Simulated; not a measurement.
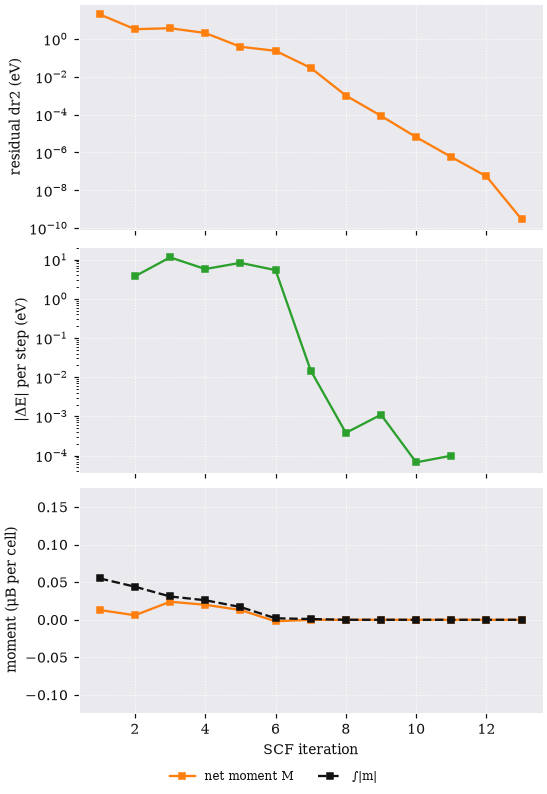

The plot shows the SCF iterations of a calculation: density residual dr2, step-to-step change of the Harris–Foulkes energy, magnetic moments. Energy differences below 3 × 10⁻⁶ eV aren't drawn. dr2 is the charge part; the magnetisation has a residual of its own.

CoSi₄Ru₃ (8 atoms in the cell), run with an electronic-structure code.

```
crystal:
  lattice:
    - [-1.99670636, 1.99670636, 1.99670636]
    - [1.99670636, -1.99670636, 1.99670636]
    - [1.99670636, 1.99670636, -1.99670636]
  atoms:
    - { symbol: Co, position: [0.0, 0.0, 0.0], spin: 0.7 }
    - { symbol: Si, position: [0.5, 0.5, 0.5] }
    - { symbol: Si, position: [0.0, 0.5, 0.0] }
    - { symbol: Si, position: [0.5, 0.0, 0.0] }
    - { symbol: Si, position: [0.0, 0.0, 0.5] }
    - { symbol: Ru, position: [0.5, 0.0, 0.5] }
    - { symbol: Ru, position: [0.0, 0.5, 0.5] }
    - { symbol: Ru, position: [0.5, 0.5, 0.0] }
basis:
  ecutwfc: 420
kpoints:
  mp_grid: { grid: [10, 10, 10] }
hamiltonian:
  xc: pbe
scf:
  occupations: { method: gaussian, width: 0.1 }
  max_iter: 80
output:
  forces: true
  eigenvalues: true
  stress: true
magnetization:
  spin_polarized: true
```

Launched with:
```bash
dft run input.yaml --threads 1 --pin off --max-ram 2560MiB --backend cpu --events-out ev --progress --plain --runs-dir out
```

Was self-consistency reached?

Answer. Converged, in 13 iterations. The residual falls almost steadily, with no more than small rises or pauses.

What happens to the magnetisation?

Answer. The net moment goes from 0.01 to 0.00 μB per cell. ∫|m| ends at 0.0 μB, so the magnetism dies out.

Is anything amiss with this input?

Answer. The input holds a fault (a lattice far too small). The SCF closed all the same, which doesn't make the results meaningful for the real system.

Cost: the run behind this (8 atoms in its input) needed 23 s on one thread of Arm Neoverse V2, with a peak memory of 0.44 GiB. The host was shared, and the program was a development build.
